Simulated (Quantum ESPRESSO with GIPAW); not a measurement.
# Counting the atoms in a cell of Li₃PS₄

Li₃PS₄, tetragonal, space group I4̄2m (No. 121), a = 5.586 Å and c = 10.196 Å. Cell and atoms were relaxed with PBE in Quantum ESPRESSO with GIPAW.

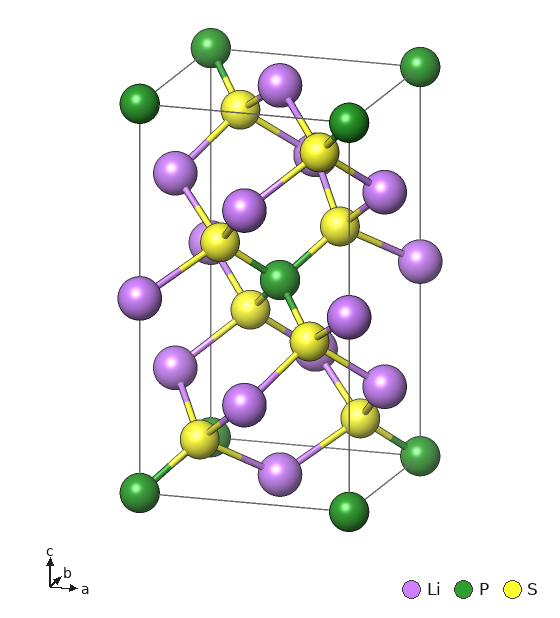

The picture shows more atoms than one cell owns: a corner is shared by eight cells, an edge by four and a face by two. That gives:

| element | place | drawn | share of each | atoms |
| --- | --- | --- | --- | --- |
| Li | on an edge | 4 | 1/4 | 1 |
| Li | on a face | 10 | 1/2 | 5 |
| P | at a corner | 8 | 1/8 | 1 |
| P | inside | 1 | 1 | 1 |
| S | inside | 8 | 1 | 8 |

So the cell holds 6 Li, 2 P and 8 S, which is two formula units of Li₃PS₄.

Its volume is 318.12 Å³ and the atoms in it weigh 360.07 u, so the density is 360.07 × 1.6605 / 318.12 = 1.88 g/cm³.

The structure is taken as given: this run doesn't tell whether it is the form that the compound takes at room conditions.

The run (Quantum ESPRESSO's pw.x, cell relaxation, PBE, Li3PS4, 8 atoms, k-mesh 4×4×4, cutoff 55 Ry) took 4.2 min on 4 MPI ranks of Arm Neoverse V1, shared host.

[This study's Quantum ESPRESSO runs used a patched development version (8.0dev).]
